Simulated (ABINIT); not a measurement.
Hubbard response calculation, with input and output: Mg$_{3}$Fe (part 1 of 4)

- system: Mg$_{3}$Fe (Pmm2, 4 atoms in the cell)
- method: Kohn-Sham DFT of a periodic cell, PBEsol, DFT+U, JTH PAW PBE v2.0, spin-polarised (ABINIT 10.8.3)

The structure derives from a Materials Project entry.

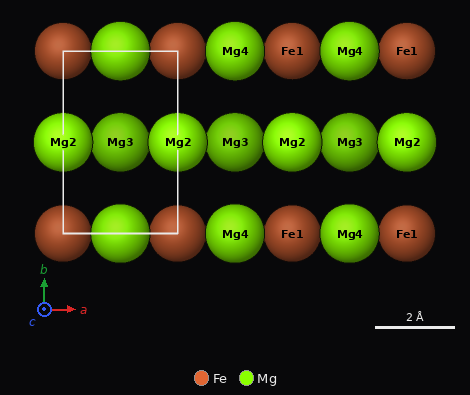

Figure 1. The structure (spheres-only view of the cell of the calculation, repeated 3 × 1 × 1, along the c axis; atoms are numbered from 1 in the order of the input). An atom can appear more than once, as a periodic image.

### Summary

- outcome: converged
- space group (tolerance 0.01 Å): Pmm2 (25)
- electrons treated: 46
- free energy: −8561.5852 eV
- Fermi energy: 5.622 eV
- gap on the k-point mesh: none (metallic)
- net moment of the cell: 2.17 μB
- pressure: 0.72 GPa
- largest force (length of the vector): 0.210 eV/Å
- hardware: 1 thread of AMD EPYC (Zen 3), 32 GiB of memory available, shared host
- wall time: 14 min
- peak memory: 0.18 GiB

### Notes

Points of doubt noted for this run: cell small for linear response; cutoff too low for stress; libxc opposed gradients. The k-point mesh is coarse for a cell of this size, so the results may not be converged.

### The input
```
# Datasets
ndtset 3

# Pseudopotentials
pp_dirpath "./"
pseudos "Fe.GGA_PBE-JTH.xml, Mg.GGA_PBE-JTH.xml"

# Structure
structure "poscar:POSCAR"
natom 4
chkprim 0
chksymtnons 0
tolsym 1.0e-6

# Plane-wave basis
ecut 22.0
pawecutdg 44.0
pawxcdev 0

# k points
kptopt 2
ngkpt 4 3 2
nshiftk 1
shiftk 0.0 0.0 0.0

# Exchange and correlation
ixc -116133

# Bands and occupations
nband 29
occopt 3
tsmear 0.1 eV

# Spin
nsppol 2
spinat
     0.0000000000     0.0000000000     3.0000000000
     0.0000000000     0.0000000000     0.0000000000
     0.0000000000     0.0000000000     0.0000000000
     0.0000000000     0.0000000000     0.0000000000
nsym 1

# DFT+U
usepawu 1
lpawu 2 -1
upawu 0.0 0.0 eV
jpawu 0.0 0.0 eV
dmatpuopt 3

# SCF cycle
nstep 120
tolvrs 1.0e-9

# Output
prteig 0
prtebands 0
prtden 0
prtwf 0

# Linear response
irdwfk 1
macro_uj 1
pawujat 1
pawujv1 -0.1 eV
pawujv2 0.05 eV
pawujv3 0.1 eV
```

### File POSCAR
```
Mg3Fe
1.0
    2.9333910000      0.0000000000      0.0000000000
    0.0000000000      4.6695680000      0.0000000000
    0.0000000000      0.0000000000      5.1488220000
Fe Mg
1 3
Direct
    0.0000000000      0.0000000000      0.1588130000  Fe
    0.0000000000      0.5000000000      0.8578410000  Mg
    0.5000000000      0.5000000000      0.3201740000  Mg
    0.5000000000      0.0000000000      0.6631730000  Mg
```

### File gs.abi
```
# Pseudopotentials
pp_dirpath "./"
pseudos "Fe.GGA_PBE-JTH.xml, Mg.GGA_PBE-JTH.xml"

# Structure
structure "poscar:POSCAR"
natom 4
chkprim 0
chksymtnons 0
tolsym 1.0e-6

# Plane-wave basis
ecut 22.0
pawecutdg 44.0
pawxcdev 0

# k points
kptopt 2
ngkpt 4 3 2
nshiftk 1
shiftk 0.0 0.0 0.0

# Exchange and correlation
ixc -116133

# Bands and occupations
nband 29
occopt 3
tsmear 0.1 eV

# Spin
nsppol 2
spinat
     0.0000000000     0.0000000000     3.0000000000
     0.0000000000     0.0000000000     0.0000000000
     0.0000000000     0.0000000000     0.0000000000
     0.0000000000     0.0000000000     0.0000000000
nsym 1

# DFT+U
usepawu 1
lpawu 2 -1
upawu 0.0 0.0 eV
jpawu 0.0 0.0 eV
dmatpuopt 3

# SCF cycle
nstep 120
tolvrs 1.0e-9

# Output
prteig 0
prtebands 0
prtden 0
```

Launched with:
```bash
abinit gs.abi > log 2>&1
ln -s gso_WFK runi_DS1_WFK
ln -s gso_WFK runi_DS2_WFK
ln -s gso_WFK runi_DS3_WFK
abinit run.abi > log 2>&1
lruj runo_DS1_LRUJ.nc runo_DS2_LRUJ.nc runo_DS3_LRUJ.nc > lruj.log 2>&1
```

### What the program printed
```
.Version 10.8.3 of ABINIT
 DATASET    1 : space group P1 (#  1); Bravais aP (primitive triclinic)
================================================================================
 Values of the parameters that define the memory need for DATASET  1.
     intxc =       0    ionmov =       0      iscf =      17    lmnmax =      18
     lnmax =       6     mgfft =      45  mpssoang =       3    mqgrid =    3001
     natom =       4  nloc_mem =       2    nspden =       2   nspinor =       1
    nsppol =       2      nsym =       1    n1xccc =       1    ntypat =       2
    occopt =       3   xclevel =       2
       mpw =        2358          nfft =       43200          nkpt =          14
 PAW method is used; the additional fine FFT grid is defined by:
   mgfftf=        60    nfftf =    116640
================================================================================
================================================================================

 DATASET    2 : space group P1 (#  1); Bravais aP (primitive triclinic)
================================================================================
 Values of the parameters that define the memory need for DATASET  2.
     intxc =       0    ionmov =       0      iscf =      17    lmnmax =      18
     lnmax =       6     mgfft =      45  mpssoang =       3    mqgrid =    3001
     natom =       4  nloc_mem =       2    nspden =       2   nspinor =       1
    nsppol =       2      nsym =       1    n1xccc =       1    ntypat =       2
    occopt =       3   xclevel =       2
       mpw =        2358          nfft =       43200          nkpt =          14
 PAW method is used; the additional fine FFT grid is defined by:
   mgfftf=        60    nfftf =    116640
================================================================================
================================================================================

 DATASET    3 : space group P1 (#  1); Bravais aP (primitive triclinic)
================================================================================
 Values of the parameters that define the memory need for DATASET  3.
     intxc =       0    ionmov =       0      iscf =      17    lmnmax =      18
     lnmax =       6     mgfft =      45  mpssoang =       3    mqgrid =    3001
     natom =       4  nloc_mem =       2    nspden =       2   nspinor =       1
    nsppol =       2      nsym =       1    n1xccc =       1    ntypat =       2
    occopt =       3   xclevel =       2
       mpw =        2358          nfft =       43200          nkpt =          14
 PAW method is used; the additional fine FFT grid is defined by:
   mgfftf=        60    nfftf =    116640
================================================================================
================================================================================

--------------------------------------------------------------------------------
------------- Echo of variables that govern the present computation ------------
--------------------------------------------------------------------------------
 -outvars: echo values of preprocessed input variables --------
            acell      1.0000000000E+00  1.0000000000E+00  1.0000000000E+00 Bohr
              amu      5.58470000E+01  2.43050000E+01
         atvshift1      -0.00367   -0.00367   -0.00367   -0.00367   -0.00367
                        -0.00367   -0.00367   -0.00367   -0.00367   -0.00367
                         0.00000    0.00000    0.00000    0.00000    0.00000
                         0.00000    0.00000    0.00000    0.00000    0.00000
                         0.00000    0.00000    0.00000    0.00000    0.00000
                         0.00000    0.00000    0.00000    0.00000    0.00000
                         0.00000    0.00000    0.00000    0.00000    0.00000
                         0.00000    0.00000    0.00000    0.00000    0.00000
         atvshift2       0.00184    0.00184    0.00184    0.00184    0.00184
                         0.00184    0.00184    0.00184    0.00184    0.00184
                         0.00000    0.00000    0.00000    0.00000    0.00000
                         0.00000    0.00000    0.00000    0.00000    0.00000
                         0.00000    0.00000    0.00000    0.00000    0.00000
                         0.00000    0.00000    0.00000    0.00000    0.00000
                         0.00000    0.00000    0.00000    0.00000    0.00000
                         0.00000    0.00000    0.00000    0.00000    0.00000
         atvshift3       0.00367    0.00367    0.00367    0.00367    0.00367
                         0.00367    0.00367    0.00367    0.00367    0.00367
                         0.00000    0.00000    0.00000    0.00000    0.00000
                         0.00000    0.00000    0.00000    0.00000    0.00000
                         0.00000    0.00000    0.00000    0.00000    0.00000
                         0.00000    0.00000    0.00000    0.00000    0.00000
                         0.00000    0.00000    0.00000    0.00000    0.00000
                         0.00000    0.00000    0.00000    0.00000    0.00000
          chkprim           0
      chksymtnons           0
           diemix      4.50000000E-01
        dmatpuopt           3
             ecut      2.20000000E+01 Hartree
           irdwfk           1
              ixc     -116133
           jdtset        1    2    3
           kptopt           2
         kptrlatt        4    0    0      0    3    0      0    0    2
          kptrlen      1.94597269E+01
            lpawu           2      -1
         macro_uj        1
            natom           4
            nband          29
        natvshift        5
           ndtset           3
            ngfft          24      40      45
          ngfftdg          36      54      60
             nkpt          14
           nspden           2
           nsppol           2
            nstep         120
             nsym           1
           ntypat           2
           occopt           3
        pawecutdg      4.40000000E+01 Hartree
           pawujv1    -3.6749322176E-03 Hartree
           pawujv2     1.8374661088E-03 Hartree
           pawujv3     3.6749322176E-03 Hartree
         pawxcdev           0
           prtden           0
        prtebands           0
           prteig           0
            prtwf           0
            rprim      5.5433056102E+00  0.0000000000E+00  0.0000000000E+00
                       0.0000000000E+00  8.8242046463E+00  0.0000000000E+00
                       0.0000000000E+00  0.0000000000E+00  9.7298634510E+00
          spgroup           1
           spinat      0.0000000000E+00  0.0000000000E+00  3.0000000000E+00
                       0.0000000000E+00  0.0000000000E+00  0.0000000000E+00
                       0.0000000000E+00  0.0000000000E+00  0.0000000000E+00
                       0.0000000000E+00  0.0000000000E+00  0.0000000000E+00
           tolsym      1.00000000E-06
           tolvrs      1.00000000E-09
           tsmear      3.67493222E-03 Hartree
            typat      1  2  2  2
          usepawu           1
           useylm           1
           xangst      0.0000000000E+00  0.0000000000E+00  8.1769986829E-01
                       0.0000000000E+00  2.3347840000E+00  4.4168706133E+00
                       1.4666955000E+00  2.3347840000E+00  1.6485189350E+00
                       1.4666955000E+00  0.0000000000E+00  3.4145597322E+00
            xcart      0.0000000000E+00  0.0000000000E+00  1.5452288043E+00
                       0.0000000000E+00  4.4121023232E+00  8.3466757927E+00
                       2.7716528051E+00  4.4121023232E+00  3.1152493006E+00
                       2.7716528051E+00  0.0000000000E+00  6.4525827344E+00
             xred      0.0000000000E+00  0.0000000000E+00  1.5881300000E-01
                       0.0000000000E+00  5.0000000000E-01  8.5784100000E-01
                       5.0000000000E-01  5.0000000000E-01  3.2017400000E-01
                       5.0000000000E-01  0.0000000000E+00  6.6317300000E-01
            znucl       26.00000   12.00000

================================================================================

 chkinp: Checking input parameters for consistency, jdtset=   1.

 chkinp: Checking input parameters for consistency, jdtset=   2.

 chkinp: Checking input parameters for consistency, jdtset=   3.

================================================================================
== DATASET  1 ==================================================================

--- !DatasetInfo
iteration_state: {dtset: 1, }
dimensions: {natom: 4, nkpt: 14, mband: 29, nsppol: 2, nspinor: 1, nspden: 2, mpw: 2358, }
cutoff_energies: {ecut:  22.0, pawecutdg:  44.0, }
electrons: {nelect:   4.60000000E+01, charge:   0.00000000E+00, occopt:   3.00000000E+00, tsmear:   3.67493222E-03, }
meta: {optdriver: 0, ionmov: 0, optcell: 0, iscf: 17, paral_kgb: 0, }
...

 Real(R)+Recip(G) space primitive vectors, cartesian coordinates (Bohr,Bohr^-1):
 R(1)=  5.5433056  0.0000000  0.0000000  G(1)=  0.1803978  0.0000000  0.0000000
 R(2)=  0.0000000  8.8242046  0.0000000  G(2)=  0.0000000  0.1133247  0.0000000
 R(3)=  0.0000000  0.0000000  9.7298635  G(3)=  0.0000000  0.0000000  0.1027764
 Unit cell volume ucvol=  4.7593883E+02 bohr^3
 Angles (23,13,12)=  9.00000000E+01  9.00000000E+01  9.00000000E+01 degrees

 Coarse grid specifications (used for wave-functions):

 getcut: wavevector=  0.0000  0.0000  0.0000  ngfft=  24  40  45
         ecut(hartree)=     22.000   => boxcut(ratio)=   2.05053

 Fine grid specifications (used for densities):

 getcut: wavevector=  0.0000  0.0000  0.0000  ngfft=  36  54  60
         ecut(hartree)=     44.000   => boxcut(ratio)=   2.04940

--- Pseudopotential description ------------------------------------------------
- pspini: atom type   1  psp file is ./Fe.GGA_PBE-JTH.xml
 Pseudopotential format is: paw10
 basis_size (lnmax)=  6 (lmn_size= 18), orbitals=   0   0   1   1   2   2
 Spheres core radius: rc_sph= 2.11531574
 Shapefunction is SIN type: shapef(r)=[sin(pi*r/rshp)/(pi*r/rshp)]**2
 Radius for shape functions =  1.80687083
 Compensation charge density is not taken into account in XC energy/potential

- pspini: atom type   2  psp file is ./Mg.GGA_PBE-JTH.xml
 Pseudopotential format is: paw10
 basis_size (lnmax)=  4 (lmn_size=  8), orbitals=   0   0   1   1
 Spheres core radius: rc_sph= 1.90157919
 Shapefunction is SIN type: shapef(r)=[sin(pi*r/rshp)/(pi*r/rshp)]**2
 Radius for shape functions =  1.70710089
 Compensation charge density is not taken into account in XC energy/potential

   3.03047100E+03                                ecore*ucvol(ha*bohr**3)
--------------------------------------------------------------------------------

-inwffil : will read wavefunctions from disk file runi_DS1_WFK

 ******************************************
 DFT+U Method used: FLL
 ******************************************

================================================================================

--- !BeginCycle
iteration_state: {dtset: 1, }
solver: {iscf: 17, nstep: 120, nline: 4, wfoptalg: 10, }
tolerances: {tolvrs: 1.00E-09, }
...

     iter   Etot(hartree)      deltaE(h)  residm     nres2   difmagsph maxmagsph
 ETOT  1  -314.65397914691    -3.147E+02 1.412E-05 1.143E-01 2.278E+00 2.278E+00
 ETOT  2  -314.65510588702    -1.127E-03 2.609E-05 1.211E+00 1.443E-01 2.423E+00
 ETOT  3  -314.65382383172     1.282E-03 2.000E-04 2.244E-03 1.139E-01 2.309E+00
 ETOT  4  -314.65385542717    -3.160E-05 1.606E-05 1.454E-03 1.226E-03 2.307E+00
 ETOT  5  -314.65385321814     2.209E-06 1.225E-06 7.215E-05 2.534E-03 2.310E+00
 ETOT  6  -314.65385334765    -1.295E-07 4.418E-06 5.404E-05 9.624E-05 2.310E+00
 ETOT  7  -314.65385353322    -1.856E-07 4.078E-06 3.728E-06 1.079E-03 2.309E+00
 ETOT  8  -314.65385358163    -4.841E-08 4.156E-06 1.325E-05 5.473E-04 2.308E+00
 ETOT  9  -314.65385359744    -1.581E-08 4.537E-06 8.913E-07 2.366E-04 2.309E+00
 ETOT 10  -314.65385361322    -1.578E-08 3.539E-06 4.250E-07 9.384E-05 2.309E+00
 ETOT 11  -314.65385361777    -4.556E-09 4.290E-06 3.846E-07 3.651E-05 2.309E+00
 ETOT 12  -314.65385362101    -3.236E-09 3.122E-06 1.507E-07 4.621E-05 2.309E+00
 ETOT 13  -314.65385362173    -7.242E-10 3.867E-06 4.676E-08 2.131E-05 2.309E+00
 ETOT 14  -314.65385362186    -1.263E-10 2.700E-06 1.216E-08 1.438E-05 2.309E+00
 ETOT 15  -314.65385362188    -1.660E-11 3.420E-06 6.537E-09 3.486E-06 2.309E+00
 ETOT 16  -314.65385362188    -3.467E-12 2.329E-06 1.567E-10 4.493E-06 2.309E+00

 At SCF step   16       nres2   =  1.57E-10 < tolvrs=  1.00E-09 =>converged.

 Cartesian components of stress tensor (hartree/bohr^3)
  sigma(1 1)= -9.90492301E-06  sigma(3 2)=  2.50058260E-11
  sigma(2 2)=  4.53649207E-05  sigma(3 1)=  1.03811046E-10
  sigma(3 3)= -1.03588939E-04  sigma(2 1)=  8.62476141E-12

--- !ResultsGS
iteration_state: {dtset: 1, }
comment   : Summary of ground state results
lattice_vectors:
- [  5.5433056,   0.0000000,   0.0000000, ]
- [  0.0000000,   8.8242046,   0.0000000, ]
- [  0.0000000,   0.0000000,   9.7298635, ]
lattice_lengths: [   5.54331,    8.82420,    9.72986, ]
lattice_angles: [ 90.000,  90.000,  90.000, ] # degrees, (23, 13, 12)
lattice_volume:   4.7593883E+02
convergence: {deltae: -3.467E-12, res2:  1.567E-10, residm:  2.329E-06, diffor: null, }
etotal    :  -3.14653854E+02
entropy   :   0.00000000E+00
fermie    :   2.06232090E-01
cartesian_stress_tensor: # hartree/bohr^3
- [ -9.90492301E-06,   8.62476141E-12,   1.03811046E-10, ]
- [  8.62476141E-12,   4.53649207E-05,   2.50058260E-11, ]
- [  1.03811046E-10,   2.50058260E-11,  -1.03588939E-04, ]
pressure_GPa:   6.6814E-01
xred      :
- [  0.0000E+00,   0.0000E+00,   1.5881E-01, Fe]
- [  0.0000E+00,   5.0000E-01,   8.5784E-01, Mg]
- [  5.0000E-01,   5.0000E-01,   3.2017E-01, Mg]
- [  5.0000E-01,   0.0000E+00,   6.6317E-01, Mg]
cartesian_forces: # hartree/bohr
- [ -4.57236461E-09,   3.89933174E-09,   1.17746625E-03, ]
- [  9.56863415E-09,  -1.16505576E-09,  -3.49145253E-03, ]
- [ -5.04016112E-09,  -1.40090664E-09,   4.02235735E-03, ]
- [  4.38915906E-11,  -1.33336934E-09,  -1.70837107E-03, ]
force_length_stats: {min:   1.17746625E-03, max:   4.02235735E-03, mean:   2.59991180E-03, }
...

 Integrated electronic and magnetization densities in atomic spheres:
 ------------------------------------------------------------------------------------------------------------
 Radius=ratsph(iatom), smearing ratsm=  0.0000. Diff(up-dn)=approximate z local magnetic moment.
    Atom    Radius    up_density   dn_density  Total(up+dn)  Diff(up-dn)
    1 Fe   2.11532     8.270986     5.962423     14.233408     2.308563
    2 Mg   1.90158     4.135500     4.138787      8.274286    -0.003287
    3 Mg   1.90158     4.125325     4.139506      8.264830    -0.014181
    4 Mg   1.90158     4.114660     4.138110      8.252770    -0.023450
 ------------------------------------------------------------------------------------------------------------
  Sum:                20.646470    18.378825     39.025296     2.267645
 Total magnetization (from the atomic spheres):                2.267645
 Total magnetization (exact up - dn):                          2.151759
```
